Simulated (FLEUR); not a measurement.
# MnAs: parallel and opposed starts, part 2 of 3

Does MnAs prefer parallel or opposed moments?

FLEUR MaX-R8.1; PBEsol; all-electron FLAPW, Dirac cores, scalar-relativistic bands.

So far, largest spin moment in the muffin-tin sphere (μB): step 2 (order 1, typed as ferro ++) 3.30.

The database entry behind the starting cell differs from later determinations by our own check (0.1 to 0.3 % short, probably kX units), so it need not match the best structure at ambient conditions.

## Step 3: Run 2 (antiferro +-)

An opposed order shows whether neighbours prefer unlike signs.

Input file inp.xml:

```
<?xml version="1.0" encoding="UTF-8" standalone="no"?>
<fleurInput fleurInputVersion="0.39">
   <comment>
      MnAs
   </comment>
   <calculationSetup>
      <cutoffs Kmax="3.6" Gmax="10.8" GmaxXC="10.8" numbands="0"/>
      <scfLoop itmax="90" minDistance="0.00002" maxIterBroyd="15" imix="Anderson" alpha="0.05" precondParam="0.0" spinf="2.0" sdNocoIR="T"/>
      <coreElectrons ctail="T" frcor="F" kcrel="1" coretail_lmax="0"/>
      <xcFunctional name="PBEs" relativisticCorrections="F"/>
      <magnetism jspins="2"/>
      <soc l_soc="F" theta="0.0" phi="0.0" spav="F"/>
      <expertModes spex="0" secvar="F"/>
      <geometryOptimization l_f="F" forcealpha="1.0" forcemix="BFGS" epsdisp="0.00001" epsforce="0.00001"/>
      <ldaU l_linMix="F" mixParam="0.05" spinf="1.0"/>
   </calculationSetup>
   <cell>
      <bzIntegration valenceElectrons="60.0" mode="hist" fermiSmearingEnergy="0.00183747">
         <kPointListSelection listName="default-1"/>
         <xi:include xmlns:xi="http://www.w3.org/2001/XInclude" href="kpts.xml"> </xi:include>
      </bzIntegration>
      <xi:include xmlns:xi="http://www.w3.org/2001/XInclude" href="sym.xml"> </xi:include>
      <bulkLattice scale="1.0">
         <bravaisMatrix>
            <row-1>    7.0108839222282047     0.0000000000188973     0.0000000000000000</row-1>
            <row-2>   -3.5054419611141023     6.0716035796279417     0.0000000000000000</row-2>
            <row-3>    0.0000000000000000     0.0000000000000000    10.7544313750985996</row-3>
         </bravaisMatrix>
      </bulkLattice>
   </cell>
   <atomSpecies>
      <species name="Manganese 3.501" element="Mn" atomicNumber="25">
         <mtSphere radius="2.37" gridPoints="783" logIncrement="0.016"/>
         <atomicCutoffs lmax="8" lnonsphr="6"/>
         <electronConfig flipSpins="F">
            <coreConfig>(1s1/2) (2s1/2) (2p1/2) (2p3/2)</coreConfig>
            <valenceConfig>(3s1/2) (3p1/2) (3p3/2) (4s1/2) (3d3/2) (3d5/2)</valenceConfig>
            <stateOccupation state="(3d3/2)" spinUp="1.2505" spinDown="0.7495"/>
            <stateOccupation state="(3d5/2)" spinUp="3.0" spinDown="0.0"/>
         </electronConfig>
         <energyParameters s="4" p="4" d="3" f="4"/>
         <lo type="SCLO" l="0" n="3" eDeriv="0"/>
         <lo type="SCLO" l="1" n="3" eDeriv="0"/>
      </species>
      <species name="Manganese -3.501" element="Mn" atomicNumber="25">
         <mtSphere radius="2.37" gridPoints="783" logIncrement="0.016"/>
         <atomicCutoffs lmax="8" lnonsphr="6"/>
         <electronConfig flipSpins="F">
            <coreConfig>(1s1/2) (2s1/2) (2p1/2) (2p3/2)</coreConfig>
            <valenceConfig>(3s1/2) (3p1/2) (3p3/2) (4s1/2) (3d3/2) (3d5/2)</valenceConfig>
            <stateOccupation state="(3d3/2)" spinUp="0.7495" spinDown="1.2505"/>
            <stateOccupation state="(3d5/2)" spinUp="0.0" spinDown="3.0"/>
         </electronConfig>
         <energyParameters s="4" p="4" d="3" f="4"/>
         <lo type="SCLO" l="0" n="3" eDeriv="0"/>
         <lo type="SCLO" l="1" n="3" eDeriv="0"/>
      </species>
      <species name="Arsenic (As)" element="As" atomicNumber="33">
         <mtSphere radius="2.37" gridPoints="783" logIncrement="0.016"/>
         <atomicCutoffs lmax="8" lnonsphr="6"/>
         <electronConfig flipSpins="F">
            <coreConfig>(1s1/2) (2s1/2) (2p1/2) (2p3/2) (3s1/2) (3p1/2) (3p3/2)</coreConfig>
            <valenceConfig>(4s1/2) (3d3/2) (3d5/2) (4p1/2) (4p3/2)</valenceConfig>
            <stateOccupation state="(4p1/2)" spinUp="0.500000" spinDown="0.500000"/>
            <stateOccupation state="(4p3/2)" spinUp="1.000000" spinDown="1.000000"/>
         </electronConfig>
         <energyParameters s="4" p="4" d="3" f="4"/>
      </species>
   </atomSpecies>
   <atomGroups>
      <atomGroup species="Manganese 3.501">
         <relPos label="                   1">.0000000000 .0000000000 .0000000000</relPos>
         <force calculate="T" relaxXYZ="TTT"/>
      </atomGroup>
      <atomGroup species="Manganese -3.501">
         <relPos label="                   2">.0000000000 .0000000000 1.000/2.000</relPos>
         <force calculate="T" relaxXYZ="TTT"/>
      </atomGroup>
      <atomGroup species="Arsenic (As)">
         <relPos label="                   3">1.000/3.000 -1.000/3.000 1.000/4.000</relPos>
         <relPos label="                   4">-1.000/3.000 1.000/3.000 -1.000/4.000</relPos>
         <force calculate="T" relaxXYZ="TTT"/>
      </atomGroup>
   </atomGroups>
   <output dos="F" band="F" slice="F">
      <bandDOS minEnergy="-.5*Htr" maxEnergy="0.5*Htr" sigma="0.015" storeEVData="T"/>
      <plotting iplot="0" polar="F">
         <plot TwoD="T" vec1="  1.0  0.0  0.0" vec2="  0.0  1.0  0.0" vec3="  0.0  0.0  1.0" zero="  0.0  0.0  0.0" file="plot"/>
      </plotting>
      <moessbauerParams electricFieldGradient="F" isomerShift="T" coreHyperfine="T" valenceHyperfine="T"/>
   </output>
</fleurInput>
```

Input file crystal.txt:

```
MnAs
&input film=F cartesian=F /
3.70999999998  0.00000000001  0.00000000000
-1.85499999999  3.21295424802  0.00000000000
0.00000000000  0.00000000000  5.69100000000
1.8897261246
1.0 1.0 1.0

4
25 0.00000000000  0.00000000000  0.00000000000 : 3.501
25 0.00000000000  0.00000000000  0.50000000000 : -3.501
33 0.33333333333  0.66666666667  0.25000000000
33 0.66666666667  0.33333333333  0.75000000000

&kpt div1=8 div2=8 div3=8 gamma=T /
```

Command:

```bash
$ OMP_NUM_THREADS=1 inpgen -f crystal.txt > inpgen.log  # inp.xml is then edited as shown
$ OMP_NUM_THREADS=1 mpirun -n 4 fleur_MPI > fleur.log
```

The program printed:

```text
[banner, memory and clock lines left out]
Welcome to FLEUR        (www.flapw.de)
      MaX-Release 8.1          (www.max-centre.eu)

 ========== k-point set info ==========
 Selected k-point list: default-1
 k-point list type: mesh
 0 x 0 x 0
 Number of k points: 68

 ------------Calculation Setup---------------------------
 Number of PE/node        :            4
 Number of OMP-threads    :            1
 k-points in parallel     :            4
 pe's per k-point         :            1
 No of k-point loops      :           17
 Eigenvalue solver        :       lapack
 Number of basis functions:          392
 Approximate size of matrices (H+S) per k-point:         0.002 GB
 [... lines of the core solver left out ...]
 Iteration:     1   Distance:       6.59348314 me/bohr^3
 [... lines of the core solver left out ...]
 Iteration:     2   Distance:       6.20134361 me/bohr^3
 [... lines of the core solver left out ...]
 Iteration:     3   Distance:       5.35170451 me/bohr^3
 [... lines of the core solver left out ...]
 Iteration:     4   Distance:       2.14941152 me/bohr^3
 [... lines of the core solver left out ...]
 Iteration:     5   Distance:       1.81476533 me/bohr^3
 [... lines of the core solver left out ...]
 Iteration:     6   Distance:       0.65846004 me/bohr^3
 [... lines of the core solver left out ...]
 Iteration:     7   Distance:       0.66730740 me/bohr^3
 [... lines of the core solver left out ...]
[... rest left out ...]

--- out.xml (last complete iteration) ---
<iteration numberForCurrentRun="   23" overallNumber="   23">
         [... left out ...]
         <bandgap value="0.0000000004" units="eV"/>
         <sumValenceSingleParticleEnergies value="-44.9349755287" units="Htr"/>
         <FermiEnergy value="0.2976108475" units="Htr"/>
         <valenceDensity>
            <mtCharges spin="1">
               <mtCharge atomType="1" total="8.4549536" s="1.1669232" p="3.1692019" d="4.1062386" f="0.0106780"/>
               <mtCharge atomType="2" total="5.3097662" s="1.1299276" p="3.1360246" d="1.0307621" f="0.0106631"/>
               <mtCharge atomType="3" total="6.7286081" s="0.7082508" p="1.0008787" d="5.0091364" f="0.0077988"/>
            </mtCharges>
            <mtCharges spin="2">
               <mtCharge atomType="1" total="5.3097662" s="1.1299276" p="3.1360246" d="1.0307621" f="0.0106631"/>
               <mtCharge atomType="2" total="8.4549536" s="1.1669232" p="3.1692019" d="4.1062386" f="0.0106780"/>
               <mtCharge atomType="3" total="6.7286081" s="0.7082508" p="1.0008787" d="5.0091364" f="0.0077988"/>
            </mtCharges>
            <spinDependentCharge spin="1" total="30.0000000" interstitial="2.7780640" mtSpheres="27.2219360"/>
            <spinDependentCharge spin="2" total="30.0000000" interstitial="2.7780640" mtSpheres="27.2219360"/>
            <totalCharge value="59.9999999999"/>
         </valenceDensity>
         [... left out ...]
         <magneticMomentsInMTSpheres units="muBohr">
            <globalMagMoment atomType="1" vec="0.00000   0.00000   3.14520"/>
            <localMagMoment atomType="1" vec="0.00000   0.00000   3.14520"/>
            <globalMagMoment atomType="2" vec="0.00000   0.00000  -3.14520"/>
            <localMagMoment atomType="2" vec="0.00000   0.00000  -3.14520"/>
            <globalMagMoment atomType="3" vec="0.00000   0.00000   0.00000"/>
            <localMagMoment atomType="3" vec="0.00000   0.00000   0.00000"/>
         </magneticMomentsInMTSpheres>
         [... left out ...]
         <totalEnergy value="    -6834.1021748790" units="Htr">
            <sumOfEigenvalues value="    -3948.1282891929">
               <coreElectrons value="-3903.1933136642"/>
               <valenceElectrons value="-44.9349755287"/>
            </sumOfEigenvalues>
            <densityCoulombPotentialIntegral value="-10562.1950692068"/>
            <densityEffectivePotentialIntegral value="-10912.1404991703"/>
            <chargeDenXCDenIntegral value="-266.9368234716"/>
            <FockExchangeEnergyValence value="0.0000000000"/>
            <FockExchangeEnergyCore value="0.0000000000"/>
         [... left out ...]
            <tkbTimesEntropy value="0.0011851742"/>
            <freeEnergy value="-6834.1033600533"/>
            <extrapolationTo0K value="-6834.1027674662"/>
         </totalEnergy>
         <densityConvergence units="me/bohr^3">
            <chargeDensity spin="1" distance="0.0000061493"/>
            <chargeDensity spin="2" distance="0.0000061711"/>
            <overallChargeDensity distance="0.0000072089"/>
            <spinDensity distance="0.0000099912"/>
         </densityConvergence>
      </iteration>
```

Elapsed: 47 s, on 4 MPI ranks of Intel Xeon Platinum 8488C (Sapphire Rapids), shared host; peak memory 0.32 GiB; 3.1 min of CPU time.

Spin moment in the muffin-tin sphere by atom:

```csv
atom,spin moment in the muffin-tin sphere (μB)
Mn1,3.15
Mn2,-3.15
As3,0.00
As4,0.00
```

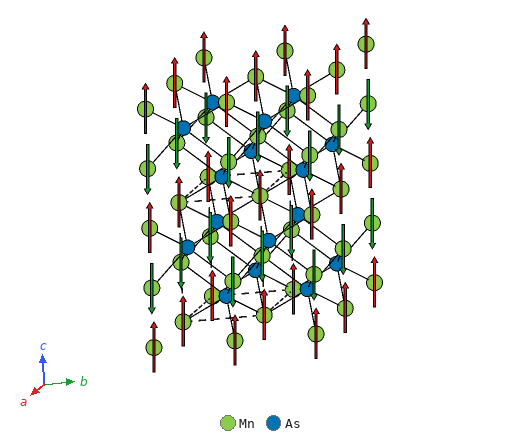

Spin moment in the muffin-tin sphere as arrows, the longest 3.15 μB. Up and down stand for the sign. Arrows give size and sign along the axis of quantisation, drawn up and down the page. The two directions have two colours. Bonds to atoms that aren't drawn are left out. 2×2×2 cells are drawn. Some periodic images of atoms are drawn too.

This step gave:

| Quantity | Value |
| --- | --- |
| free energy | -185965.4262 eV |
| program's band gap on this mesh (in a metal only a level spacing) | 4.00e-10 eV |
| magnetization | 0 μB |
| final state | antiferromagnetic |

It lies 113 meV a seeded atom over the first start, and its largest moment is 3.15 μB against 3.30 μB.

## Step 4: Order 3, typed as no spin polarisation

A spinless run gives the zero against which the gain from the moments is read.

inp.xml: that of step 3 with these lines changed.

```diff
@@ -10,3 +10,3 @@
       <xcFunctional name="PBEs" relativisticCorrections="F"/>
-      <magnetism jspins="2"/>
+      <magnetism jspins="1"/>
       <soc l_soc="F" theta="0.0" phi="0.0" spav="F"/>
@@ -31,3 +31,3 @@
    <atomSpecies>
-      <species name="Manganese 3.501" element="Mn" atomicNumber="25">
+      <species name="Manganese (Mn)" element="Mn" atomicNumber="25">
          <mtSphere radius="2.37" gridPoints="783" logIncrement="0.016"/>
@@ -37,17 +37,4 @@
             <valenceConfig>(3s1/2) (3p1/2) (3p3/2) (4s1/2) (3d3/2) (3d5/2)</valenceConfig>
-            <stateOccupation state="(3d3/2)" spinUp="1.2505" spinDown="0.7495"/>
-            <stateOccupation state="(3d5/2)" spinUp="3.0" spinDown="0.0"/>
-         </electronConfig>
-         <energyParameters s="4" p="4" d="3" f="4"/>
-         <lo type="SCLO" l="0" n="3" eDeriv="0"/>
-         <lo type="SCLO" l="1" n="3" eDeriv="0"/>
-      </species>
-      <species name="Manganese -3.501" element="Mn" atomicNumber="25">
-         <mtSphere radius="2.37" gridPoints="783" logIncrement="0.016"/>
-         <atomicCutoffs lmax="8" lnonsphr="6"/>
-         <electronConfig flipSpins="F">
-            <coreConfig>(1s1/2) (2s1/2) (2p1/2) (2p3/2)</coreConfig>
-            <valenceConfig>(3s1/2) (3p1/2) (3p3/2) (4s1/2) (3d3/2) (3d5/2)</valenceConfig>
-            <stateOccupation state="(3d3/2)" spinUp="0.7495" spinDown="1.2505"/>
-            <stateOccupation state="(3d5/2)" spinUp="0.0" spinDown="3.0"/>
+            <stateOccupation state="(3d3/2)" spinUp="1.000000" spinDown="1.000000"/>
+            <stateOccupation state="(3d5/2)" spinUp="1.500000" spinDown="1.500000"/>
          </electronConfig>
@@ -70,7 +57,4 @@
    <atomGroups>
-      <atomGroup species="Manganese 3.501">
+      <atomGroup species="Manganese (Mn)">
          <relPos label="                   1">.0000000000 .0000000000 .0000000000</relPos>
-         <force calculate="T" relaxXYZ="TTT"/>
-      </atomGroup>
-      <atomGroup species="Manganese -3.501">
          <relPos label="                   2">.0000000000 .0000000000 1.000/2.000</relPos>
```

crystal.txt: that of step 3 with these lines changed.

```diff
@@ -9,4 +9,4 @@
 4
-25 0.00000000000  0.00000000000  0.00000000000 : 3.501
-25 0.00000000000  0.00000000000  0.50000000000 : -3.501
+25 0.00000000000  0.00000000000  0.00000000000
+25 0.00000000000  0.00000000000  0.50000000000
 33 0.33333333333  0.66666666667  0.25000000000
```

The program printed:

```text
[banner, memory and clock lines left out]
Welcome to FLEUR        (www.flapw.de)
      MaX-Release 8.1          (www.max-centre.eu)

 ========== k-point set info ==========
 Selected k-point list: default-1
 k-point list type: mesh
 0 x 0 x 0
 Number of k points: 52

 [... set-up left out ...]
 Iteration:     1   Distance:       0.00000000 me/bohr^3

 ********************************************************************
 Run finished successfully
 Stop message:
   all done
 ********************************************************************
```

Wall time 3.1 s (4 MPI ranks); peak memory 0.2 GiB.

The run ended without a usable result.

## Step 5: Ranking

Free energies are divided by the number of seeded atoms.

Orders:

```csv
start,final state,typed order kept,energy over the lowest (meV a seeded atom),largest sphere moment (μB),net moment (μB a primitive cell),mesh matched,CPU time (s)
ferro ++,"ferromagnetic, with opposed induced moments",yes,0,3.298,6.455,yes,126.4
antiferro +-,antiferromagnetic,yes,113,3.145,0,yes,186.6
```

[end of part 2 of 3]

[Logs and program files are shortened in this print: banners, set-up blocks, solver, clock and traceback lines can be left out without a mark of their own.]

[Logs are printed without paths, hosts, clocks, repeated set-up lines and the standing remarks that a program may print on its own settings, such as how far it seeks lower states.]

[Hosts, paths, dates, database ids (printed as entryN), source tags and the programs' standing remarks are cut or masked in the printed files.]

[Where a cell is said to come from a database of computed structures, the database is the Materials Project.]
